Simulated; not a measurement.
# Band-structure calculation, with input and output: Mg2FeH6

System: Mg2FeH6 (Fm-3m, 9 atoms in the cell).
Method: DFT LDA, scalar-relativistic, plane waves, PAW, no spin polarisation.

The structure derives from an entry of the Crystallography Open Database. Figures and captions count atoms from 1; the log counts them from 0 in places.

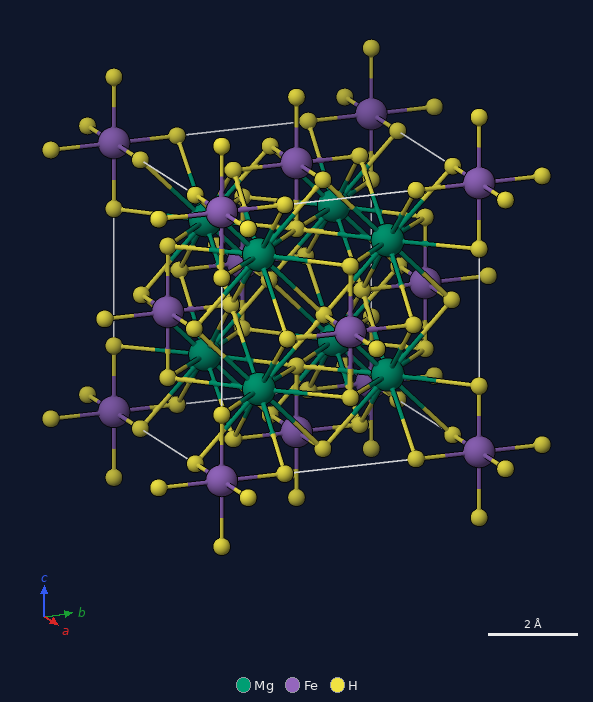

Figure 1. The structure as given in the input (ball-and-stick view of the cell 4 times as large as that of the calculation, set on its symmetry axes, seen slightly off an axis; bonded neighbours outside the cell are drawn too).

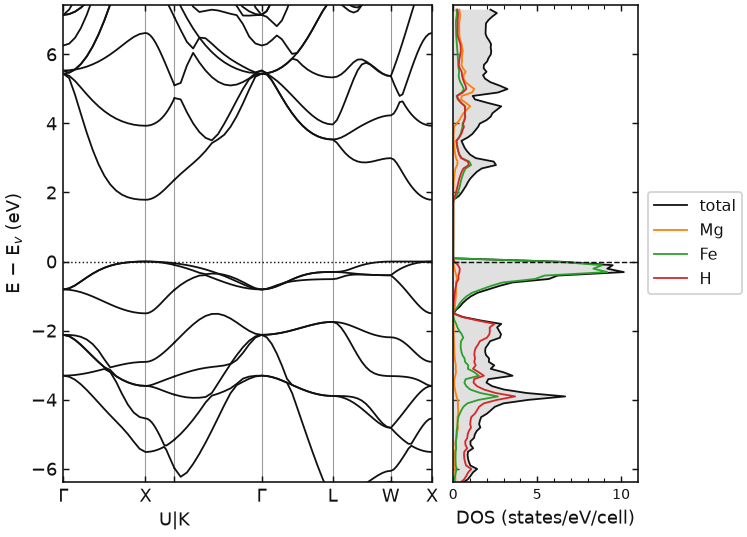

Figure 2. Band structure along Γ–X–U|K–Γ–L–W–X and density of states (projected on Löwdin-orthogonalised atomic shells), with energies from the valence-band top. There is a gap of 1.79 eV on this path, direct, at X.

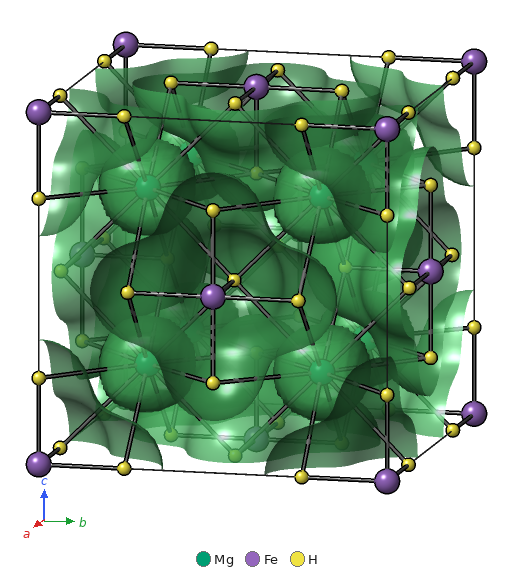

Figure 3. Isosurface of the valence charge density (pseudo) at 0.2 e/Å³ (green), seen slightly off an axis. Sticks mark near contacts. The outline is the cell set on symmetry axes. At this value the density breaks into separate islands; it holds about 90 % of the electrons treated as valence (semicore included). It is pinched off along the Mg–H (2.22 Å) contacts. On the grid the lowest density along these lines, outside the cores, is 0.77 e/Å³ (Fe–H, 1.54 Å) and 0.14 e/Å³ (Mg–H, 2.22 Å). The fields are those of the smooth PAW valence density.

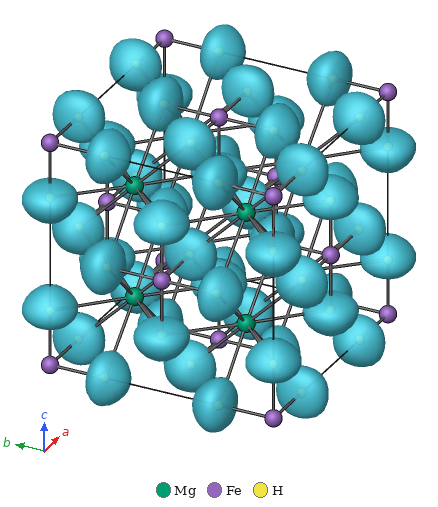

Figure 4. Isosurface of the ELF at 0.8 (cyan), seen at an oblique angle. Only the valence region is drawn (cores and ρ < 0.01 e/Å³ removed). Sticks mark near contacts. The outline is the cell set on symmetry axes. Along the contacts the grid gives the following. Fe–H (1.54 Å): the ELF climbs to about 1 towards the hydrogen, as it does in any bond to H.

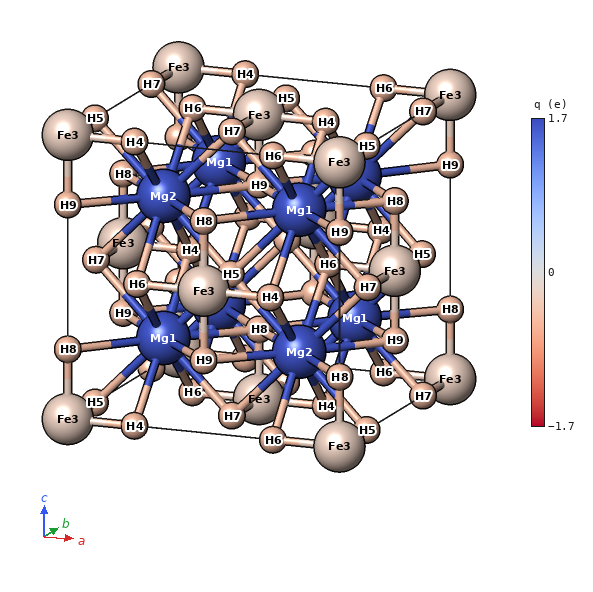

Figure 5. Bader charges, as the colour of each atom (ball-and-stick view of the cell 4 times as large as that of the calculation, set on its symmetry axes, seen slightly off an axis; atoms are numbered from 1 in the order of the input). By element: Mg +1.62, Fe −0.23 and H −0.50 e.

The input that produced these results follows, with the program's output.

Input file:
```yaml
crystal:
  lattice:
    - [0.0, 3.1394478631, 3.1394478631]
    - [3.1394478631, 0.0, 3.1394478631]
    - [3.1394478631, 3.1394478631, 0.0]
  atoms:
    - { symbol: Mg, position: [0.25, 0.25, 0.25] }
    - { symbol: Mg, position: [0.75, 0.75, 0.75] }
    - { symbol: Fe, position: [0.0, 0.0, 0.0] }
    - { symbol: H, position: [0.7548406825, 0.2451593175, 0.2451593175] }
    - { symbol: H, position: [0.2451593175, 0.7548406825, 0.2451593175] }
    - { symbol: H, position: [0.2451593175, 0.7548406825, 0.7548406825] }
    - { symbol: H, position: [0.7548406825, 0.2451593175, 0.7548406825] }
    - { symbol: H, position: [0.2451593175, 0.2451593175, 0.7548406825] }
    - { symbol: H, position: [0.7548406825, 0.7548406825, 0.2451593175] }
basis:
  ecutwfc: 420
kpoints:
  mp_grid: { grid: [8, 8, 8] }
  band_path:
    path:
      - [[0.0, 0.0, 0.0], [0.5, 0.0, 0.5], [0.625, 0.25, 0.625]]
      - [[0.375, 0.375, 0.75], [0.0, 0.0, 0.0], [0.5, 0.5, 0.5], [0.5, 0.25, 0.75], [0.5, 0.0, 0.5]]
    npoints: 14
hamiltonian:
  xc: lda
scf:
  occupations: { method: gaussian, width: 0.02 }
  n_extra_bands: 22
output:
  forces: true
  stress: true
  eigenvalues: true
  populations: true
  dos: { projected: true, de: 0.02, nscf_kmesh: { grid: [12, 12, 12] } }
  bader: true
  write_density: true
  write_potential: true
  elf: true
  volumetric_format: npy
```

Run as:
```bash
dft run input.yaml --threads 2 --pin off --max-ram 5120MiB --backend cpu --events-out ev --progress --plain --runs-dir out
```

The program's output:
```
scf.n_extra_bands = 22 over 21 filled bands (N_el = 42.0): the run solves 43 bands
Engine: dft, x86_64-unknown-linux-gnu
Pseudopotentials: kind: paw
Pseudopotential: Mg, paw, valence charge 10, recommended cutoff 420 eV (normal), Mg.paw
Pseudopotential: Fe, paw, valence charge 16, recommended cutoff 420 eV (normal), Fe.paw
Pseudopotential: H, paw, valence charge 1, recommended cutoff 420 eV (normal), H.paw
Functional definition: SPW92
  exchange = slater_x
  correlation = pw_c
Crystal: 9 atoms, lattice volume = 61.886 Å³
Basis set: ecut = 420 eV, 1243 PW (Γ)
Bands: 43, of which v1, the nominal top of the filled ones, is band 21 counted from 1 (20 counted from 0)
Symmetry: 48 space group operations
Space group: Fm-3m (ITA 225), of the structure as read, at distance tolerance 4.0e-5 Å
k-points: 29 of 512
Non-local potential: Mg, projectors of the file, l = 0: 3, l = 1: 2, l = 2: 1
Non-local potential: Fe, projectors of the file, l = 0: 3, l = 1: 2, l = 2: 3, l = 3: 1
Non-local potential: H, projectors of the file, l = 0: 2, l = 1: 1
PAW form: soft (Blöchl's): semilocal exchange-correlation on the pseudo side does not see the compensation charge
PAW frozen core: Mg, regenerated for the run's functional, and the local potential with it (the file was generated under x = pbe(κ = 0.804, μ = 0.2195149727645171), c = pbe(β = 0.06672455060314922))
PAW frozen core: Fe, regenerated for the run's functional, and the local potential with it (the file was generated under x = pbe(κ = 0.804, μ = 0.2195149727645171), c = pbe(β = 0.06672455060314922))
PAW one-centre angular grid: Mg, 110 points (default); XC on 64 Gauss nodes
PAW one-centre angular grid: Fe, 590 points (default); XC on 64 Gauss nodes
PAW one-centre angular grid: H, 110 points (default); XC on 64 Gauss nodes
Initial density: superposition of atomic densities (neutral atoms: chi_scale 0, normalization atom), corrected by the library's trained network
Initial wavefunctions: pseudopotential atomic-orbital guess
Functional: x = slater, c = lda
SCF iter   1: F=—  HF=-8320.557540 eV  |F-HF|=—  |Δ(HF+E_count)|=         —  Δρ=1.97e-2  dr2=2.57e-1  ethr=1.77e-3  ⟨swp⟩=6.0  Hψ=5721  notcnv=0  defer=182
preconditioner: auto → none  [insulator: Δε(μ)=1.904 eV  Ē_g=16.083 eV  σ=0.020 eV  W_gap=1.00  n_scr=14 (ndim 8)  ℏωp=20.0 eV  f_vac=0.002  D(μ)=0.00/eV (n_scr^D=0)  ε∞_Penn≈2.6]
SCF iter   2: F=—  HF=-8320.510222 eV  |F-HF|=—  |Δ(HF+E_count)|=   4.73e-2  Δρ=9.96e-3  dr2=6.01e-2  ethr=6.11e-4  ⟨swp⟩=2.0  Hψ=1574  notcnv=0  defer=303
SCF iter   3: F=—  HF=-8320.497643 eV  |F-HF|=—  |Δ(HF+E_count)|=   1.26e-2  Δρ=9.14e-4  dr2=2.13e-4  ethr=1.43e-4  ⟨swp⟩=2.0  Hψ=1168  notcnv=0  defer=435
SCF iter   4: F=—  HF=-8320.497575 eV  |F-HF|=—  |Δ(HF+E_count)|=   6.79e-5  Δρ=2.21e-4  dr2=1.55e-5  ethr=5.07e-7  ⟨swp⟩=2.0  Hψ=1500  notcnv=0  defer=435
SCF iter   5: F=—  HF=-8320.497575 eV  |F-HF|=—  |Δ(HF+E_count)|=   2.15e-7  Δρ=3.29e-5  dr2=2.10e-7  ethr=3.69e-8  ⟨swp⟩=2.0  Hψ=1060  notcnv=0  defer=435
SCF iter   6: F=-8320.497575 eV  HF=-8320.497575 eV  |F-HF|=7.31e-9  |Δ(HF+E_count)|=   7.63e-8  Δρ=7.55e-6  dr2=7.56e-9  ethr=2.38e-10  ⟨swp⟩=13.7  Hψ=8641  notcnv=0
SCF 1 converged in 6 iterations: F = -8320.497575 eV  dr2 = 7.56e-9
  greatest PAW one-centre occupation: 1.001 electrons in one spin orbital (limit 2), on the Fe atom at site 2 (counted from 0), in its partial waves of l = 1
NSCF: frozen V_eff on 86 k-points
NSCF: frozen V_eff on 72 k-points
SCF converged after 6 iterations
Free energy (F): -8320.497575 eV
Harris-Foulkes:  -8320.497575 eV  (|F-HF|=7.31e-9)
Internal energy: -8320.497575 eV  (E = F + TS)
E sigma→0 (E₀):  -8320.497575 eV
Fermi energy:    8.137077 eV
--- Per-component energies (eV) ---
  E_band       = -1019.503033
  E_kinetic    = 601.520602
  E_local      = -6212.809252  (includes V_loc(G=0)·N_el)
  E_nonlocal   = 411.597106
  E_hartree    = 2419.253017
  E_xc         = -235.552353
  E_vxc        = -305.943373  (∫ρ·V_xc dr)
  E_paw        = -1846.511237  (= ΣΔE_a)
  E_vpaw       = -352.366370  (= ΣTr[D̂ρ^β])
  E_aug_tail   = -0.006425  (compensation charges beyond the density's cutoff)
  E_ewald      = -3458.691528
  E_core_change = 0.702494  (= ΣΔE_core)
  E_smearing   = -0.000000  (= −TS)
  E_closure    = 0.000000  (closes the sum)
  Σ components = -8320.497575   (vs F -8320.497575, Δ=0.00e0)
--- Forces (eV/Å), atoms counted from 1 ---
  atom   1  Mg     0.00000000     0.00000000    -0.00000000
  atom   2  Mg    -0.00000000    -0.00000000    -0.00000000
  atom   3  Fe    -0.00000000     0.00000000     0.00000000
  atom   4  H     -0.00018436    -0.00000000     0.00000000
  atom   5  H      0.00000000    -0.00018436    -0.00000000
  atom   6  H      0.00018436     0.00000000    -0.00000000
  atom   7  H     -0.00000000     0.00018436     0.00000000
  atom   8  H     -0.00000000     0.00000000    -0.00018436
  atom   9  H     -0.00000000     0.00000000     0.00018436
  max |Σ_I F_I| component: 5.69e-19 eV/Å
--- Stress (GPa, compression-positive) ---
       -0.006075       0.000000      -0.000000
        0.000000      -0.006075      -0.000000
        0.000000      -0.000000      -0.006075
  P = ⅓ Tr σ = -0.0061 GPa (-0.061 kbar)
--- Band table (eV; the first three rows and the last of 29) ---
  k-point 0: bands = ["-77.5065", "-66.6878", "-66.6837", "-44.0121", "-44.0121", "-44.0121", "-34.1252", "-34.1252", "-34.1252", "-34.1074", "-34.1074", "-34.1074", "-2.5265", "3.9396", "3.9396", "5.1201", "5.1201", "5.1201", "6.4345", "6.4345", "6.4345", "12.6822", "12.6822", "12.6822", "12.7731", "12.7731", "13.4983", "14.3835", "14.3835", "14.3835", "14.6710", "17.7479", "23.1400", "23.1400", "27.6772", "27.6772", "27.6772", "27.7079", "27.7079", "27.7079", "29.6136", "29.6136", "29.6136"]
  k-point 1: bands = ["-77.5065", "-66.6876", "-66.6839", "-44.0122", "-44.0121", "-44.0121", "-34.1246", "-34.1245", "-34.1245", "-34.1083", "-34.1081", "-34.1081", "-2.3556", "3.8289", "3.8289", "4.4083", "5.1693", "5.1693", "6.5579", "6.5579", "6.5821", "12.1160", "12.1160", "12.4128", "12.8257", "12.8257", "13.7654", "14.1011", "15.3555", "15.3555", "15.5013", "18.6160", "22.2242", "22.2242", "26.3716", "26.3716", "26.4247", "27.8466", "28.9548", "28.9548", "29.5636", "29.6872", "29.6872"]
  k-point 2: bands = ["-77.5065", "-66.6872", "-66.6843", "-44.0123", "-44.0122", "-44.0122", "-34.1228", "-34.1226", "-34.1226", "-34.1106", "-34.1101", "-34.1101", "-1.8507", "3.0116", "3.6047", "3.6047", "5.2917", "5.2917", "6.6896", "6.7858", "6.7858", "11.3461", "11.3461", "11.8952", "13.0742", "13.2855", "13.2855", "15.3613", "16.9681", "16.9681", "17.4459", "20.3495", "20.3732", "20.3732", "24.1652", "26.3257", "26.3257", "27.1990", "27.1990", "28.3474", "29.1970", "29.6586", "30.4750"]
  k-point 28: bands = ["-77.5065", "-66.6857", "-66.6857", "-44.0124", "-44.0123", "-44.0123", "-34.1292", "-34.1286", "-34.1165", "-34.1165", "-34.1049", "-34.1048", "0.8699", "1.1833", "2.4272", "2.4272", "3.9259", "5.0486", "6.8449", "6.8449", "7.2431", "10.2363", "11.4749", "12.6118", "12.6118", "16.6762", "16.6762", "16.9475", "17.6711", "18.7335", "18.7335", "19.1200", "20.1505", "22.9190", "23.6973", "23.6973", "23.8977", "24.5573", "25.4217", "25.6243", "27.1003", "27.1003", "27.8580"]
--- Löwdin populations: 9 sites ---
  site symbol       q [e]
     0     Mg      8.6037
     1     Mg      8.6037
     2     Fe     16.2103
     3      H      1.3489
     4      H      1.3489
     5      H      1.3489
     6      H      1.3489
     7      H      1.3489
     8      H      1.3489
  spilling = 0.011645 (of n_electrons = 42.000000)
--- Bader charges: 9 sites ---
  site symbol  charge [e]  shift [e]
     0     Mg      1.6232     0.0000
     1     Mg      1.6232     0.0000
     2     Fe     -0.2284     0.0060
     3      H     -0.5030     0.0010
     4      H     -0.5030     0.0010
     5      H     -0.5030     0.0010
     6      H     -0.5030     0.0010
     7      H     -0.5030     0.0010
     8      H     -0.5030     0.0010
  estimated error of the sums over rays = 5.5e-4 e
```

Key numbers:

- outcome: converged
- space group (tolerance 0.01 Å): Fm-3m (225)
- electrons treated: 42
- free energy: −8320.4976 eV
- Fermi energy: 8.137 eV
- gap on the k-point mesh: 1.79 eV
- gap on the band path: 1.79 eV
- pressure: −0.01 GPa
- largest force (length of the vector): under 0.001 eV/Å
- hardware: 2 threads of Intel Xeon @ 2.50GHz (Skylake/Cascade Lake), 189 GiB of memory available, shared host
- wall time: 98 s (CPU time 3.2 min)
- peak memory: 0.42 GiB
